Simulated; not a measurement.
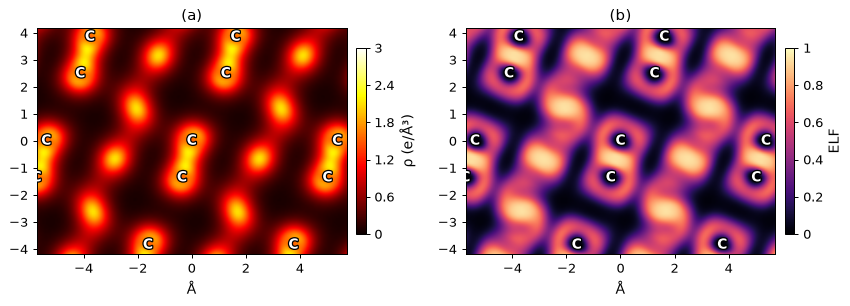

*C. (a) valence electron density; (b) ELF on the (111) plane of the conventional cell.*

Space group P6₃/mmc; computed pressure about 44 GPa in this cell; PAW files of the earlier set (soft_1).

The calculation used DFT PBE, scalar-relativistic, plane waves, PAW.

In a PAW calculation such maps are meaningful between the atoms, not at the nuclei.

**Describe what can be read from this map.**

- The plane passes through C nuclei.
- Atoms just off the plane (C, 0.5 Å away) can leave unmarked features too.
- C–C (1.41 Å): the density is about 2.1 e/Å³ at the midpoint; the ELF peaks at about 0.95 between the atoms, as expected for localised, covalent bonding.
- Between the atoms the lowest density in this plane is 0.07 e/Å³.

Cost: the PBE relaxation behind this (4 atoms in its input) took 9 s on one thread of Intel Xeon 6975P-C (Granite Rapids), with a peak memory of 0.35 GiB. The host was shared, so the time is rough. The program was a development build.
